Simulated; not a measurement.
**GeH₆O₂Si: Born-Oppenheimer dynamics**

Aim: follow GeH₆O₂Si for 50 steps with a Nosé-Hoover thermostat (300 K) and see how far bonds stretch and how energy moves between motion and potential.

Computed with an electronic-structure code, Gaussian basis. Level: r2SCAN/6-31G* with D3(BJ) with three-body dispersion.

## Step 1: The relaxed structure

An earlier PBE0-D4 in a triple-zeta def2 set relaxation fixed the geometry.

SMILES `[OH][GeH]([OH])[SiH3]`, 10 atoms, charge 0, spin multiplicity 1.

Atoms are counted from 1 here; the program's logs count them from 0.

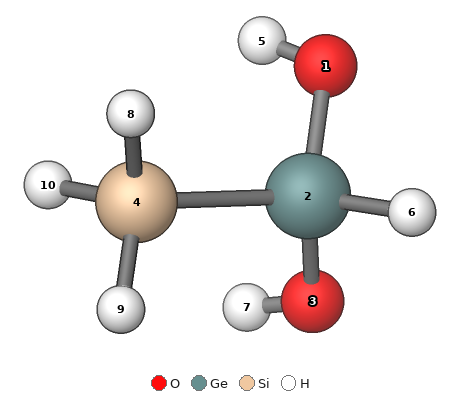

The geometry (oxygen red, germanium teal, silicon light orange, hydrogen white); atoms are numbered from 1 in the order of the file.

## Step 2: The run

in.yaml

```yaml
crystal:
  periodic: [false, false, false]
  atoms:
    - {symbol: O, position_ang: [-0.788363, 1.373575, -1.428194]}
    - {symbol: Ge, position_ang: [0.062275, 0.947683, 0.079643]}
    - {symbol: O, position_ang: [1.824368, 1.112430, -0.136902]}
    - {symbol: Si, position_ang: [-0.470164, -1.302124, 0.706916]}
    - {symbol: H, position_ang: [-0.735972, 0.694231, -2.103599]}
    - {symbol: H, position_ang: [-0.306750, 2.071756, 1.050707]}
    - {symbol: H, position_ang: [2.219188, 0.390937, -0.630863]}
    - {symbol: H, position_ang: [-1.937127, -1.461236, 0.877713]}
    - {symbol: H, position_ang: [0.224534, -1.668485, 1.967811]}
    - {symbol: H, position_ang: [-0.008789, -2.209966, -0.380134]}
basis:
  gaussian: {orbitals: "6-31G*"}
hamiltonian: {xc: {name: r2SCAN}, dispersion: d3bjatm}
md: {timestep: 1 fs, n_steps: 50, ensemble: nvt_nose_hoover, temperature: 300, initial_velocities: maxwell_boltzmann, seed: 369}
```

Run with:

```bash
> dft run in.yaml --threads 4 --pin off --events-out ev --progress --plain --max-ram 10444MiB
```

Output, cut to the lines that bear on the results:

```text
Functional definition: r2SCAN
  name "r2SCAN"
  cite "Furness, Kaplan, Ning, Perdew & Sun, J. Phys. Chem. Lett. 11, 8208 (2020) doi:10.1021/acs.jpclett.0c02405"
  cite "Furness, Kaplan, Ning, Perdew & Sun, J. Phys. Chem. Lett. 11, 9248 (2020) doi:10.1021/acs.jpclett.0c03077"
  parent r2scan
[...]
1111 factors; their error is unknown
[...]
mean field -68576.96694308 eV, -2520.1570520203 hartree, gradient 1.7e-5 eV, S^2 0.000000; 0 other end points of the search recorded, 0 dependent functions left out
[...]
reference -68576.96695620 eV, -2520.1570525027 hartree; 34, 34 occupied and 62, 62 virtual orbitals, 1111 factors
md step     0: t =     0.00 fs  T =   300.0 K  F+E_penalty+E_count = -68577.02234939 eV  E_kin = 0.310224 eV  conserved = -68576.71212539 eV  (27 SCF iters)
[...]
md step    12: t =    12.00 fs  T =    78.1 K  F+E_penalty+E_count = -68576.78985033 eV  E_kin = 0.080736 eV  conserved = -68576.70961755 eV  (28 SCF iters)
[...]
md step    24: t =    24.00 fs  T =   141.4 K  F+E_penalty+E_count = -68576.85373959 eV  E_kin = 0.146171 eV  conserved = -68576.71123821 eV  (27 SCF iters)
[...]
md step    36: t =    36.00 fs  T =   199.7 K  F+E_penalty+E_count = -68576.90690930 eV  E_kin = 0.206471 eV  conserved = -68576.71043871 eV  (28 SCF iters)
[...]
md step    48: t =    48.00 fs  T =   141.2 K  F+E_penalty+E_count = -68576.83893786 eV  E_kin = 0.145970 eV  conserved = -68576.71046733 eV  (28 SCF iters)
[...]
md step    49: t =    49.00 fs  T =   145.7 K  F+E_penalty+E_count = -68576.84270146 eV  E_kin = 0.150710 eV  conserved = -68576.71022941 eV  (28 SCF iters)
[...]
md step    50: t =    50.00 fs  T =   154.9 K  F+E_penalty+E_count = -68576.85132332 eV  E_kin = 0.160192 eV  conserved = -68576.71016156 eV  (28 SCF iters)
Total energy: -68576.85133637 eV, -2520.1528035523 hartree
Atom 0 at    -0.763558     1.421791    -1.431139 Å, force    -0.237450    -0.640597    -0.824594 eV/Å
Atom 1 at     0.052205     0.945680     0.074077 Å, force    -0.125812     0.941569     1.252436 eV/Å
Atom 2 at     1.820883     1.084364    -0.143342 Å, force     0.179500     0.403533     0.435385 eV/Å
Atom 3 at    -0.449380    -1.319354     0.742075 Å, force    -0.580441     0.462634    -0.525046 eV/Å
Atom 4 at    -0.709310     0.690862    -2.082286 Å, force    -0.126663     0.421786     0.196310 eV/Å
Atom 5 at    -0.358870     2.207321     0.984597 Å, force     0.383425    -0.931754    -0.396025 eV/Å
Atom 6 at     2.169854     0.536977    -0.850311 Å, force     0.075424    -0.316950    -0.321309 eV/Å
Atom 7 at    -1.936301    -1.467410     0.663167 Å, force     0.098984    -0.080973     0.038209 eV/Å
Atom 8 at    -0.015134    -1.804296     2.079843 Å, force     0.246150     0.028988    -0.144597 eV/Å
Atom 9 at     0.112922    -2.041646    -0.442967 Å, force     0.086883    -0.288235     0.289232 eV/Å
Dipole moment:     0.002707    -0.609810    -0.136784 e Å
```

It took 52 s on 4 threads of Intel Xeon Platinum 8488C, shared host; peak memory 0.46 GiB.

## Step 3: The trajectory

Every 4 steps, with energies from the start:

| time (fs) | T (K) | potential (meV) | conserved (meV) | Ge2–H6 (Å) |
| --- | --- | --- | --- | --- |
| 0.0 | 300 | 0.0 | 0.00 | 1.531 |
| 4.0 | 191 | 115.0 | 1.99 | 1.603 |
| 8.0 | 121 | 186.3 | 1.12 | 1.541 |
| 12.0 | 78 | 232.5 | 2.51 | 1.470 |
| 16.0 | 166 | 140.0 | 0.55 | 1.547 |
| 20.0 | 148 | 161.2 | 1.67 | 1.603 |
| 24.0 | 141 | 168.6 | 0.89 | 1.524 |
| 28.0 | 121 | 192.4 | 2.30 | 1.473 |
| 32.0 | 205 | 106.6 | 0.95 | 1.564 |
| 36.0 | 200 | 115.4 | 1.69 | 1.600 |
| 40.0 | 166 | 152.1 | 1.04 | 1.511 |
| 44.0 | 105 | 218.8 | 2.13 | 1.484 |
| 48.0 | 141 | 183.4 | 1.66 | 1.583 |

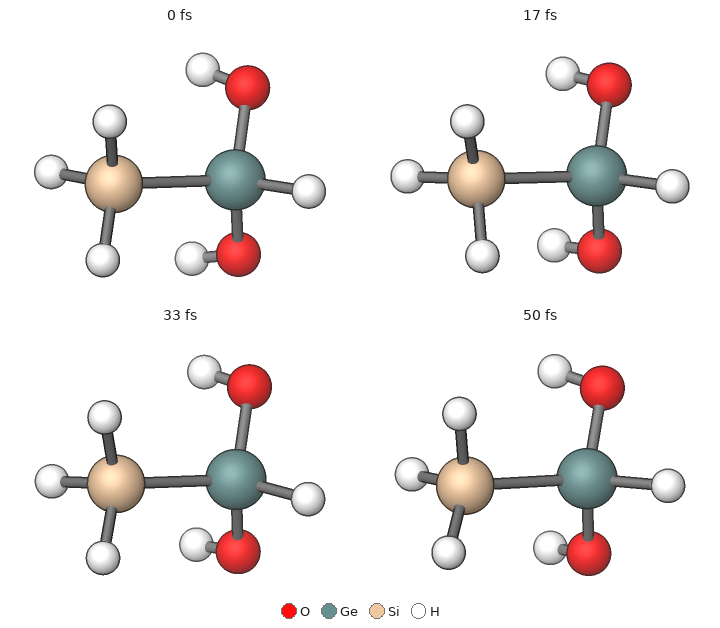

Four frames; sticks are those of the first frame.

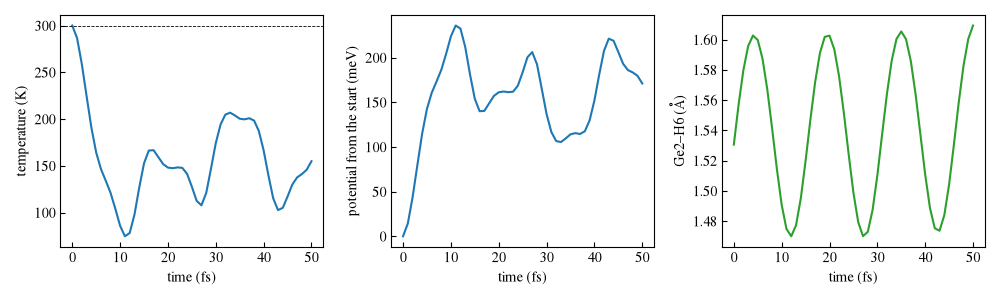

Temperature (the set value dashed), potential energy and the bond that swings most.

Positions (Å) and forces (eV/Å) at 50.0 fs:

```xyz
10

O    -0.764    1.422   -1.431   -0.237   -0.641   -0.825
Ge    0.052    0.946    0.074   -0.126    0.942    1.252
O     1.821    1.084   -0.143    0.179    0.404    0.435
Si   -0.449   -1.319    0.742   -0.580    0.463   -0.525
H    -0.709    0.691   -2.082   -0.127    0.422    0.196
H    -0.359    2.207    0.985    0.383   -0.932   -0.396
H     2.170    0.537   -0.850    0.075   -0.317   -0.321
H    -1.936   -1.467    0.663    0.099   -0.081    0.038
H    -0.015   -1.804    2.080    0.246    0.029   -0.145
H     0.113   -2.042   -0.443    0.087   -0.288    0.289
```

## Step 4: What came out

```
                              quantity                          value
                                length             50 steps of 1.0 fs
     temperature, first and last frame                     300, 155 K
              temperature, second half  mean 155 K, from 103 to 207 K
                swing of the potential                        236 meV
largest change of the conserved energy                       2.69 meV
                       range of Ge2–H6               1.470 to 1.609 Å
```

In words: From 300 K at the start the temperature swings between 75 and 300 K: with 10 atoms it has no steady value yet; starting near a minimum, about half of the kinetic energy flows into the potential. The conserved energy moves by 2.69 meV, 1.1 % of the potential's swing, so the step is short enough for this stretch. Ge2–H6 swings most, by 0.14 Å; no bond breaks. A run of 50 fs gives no averages.
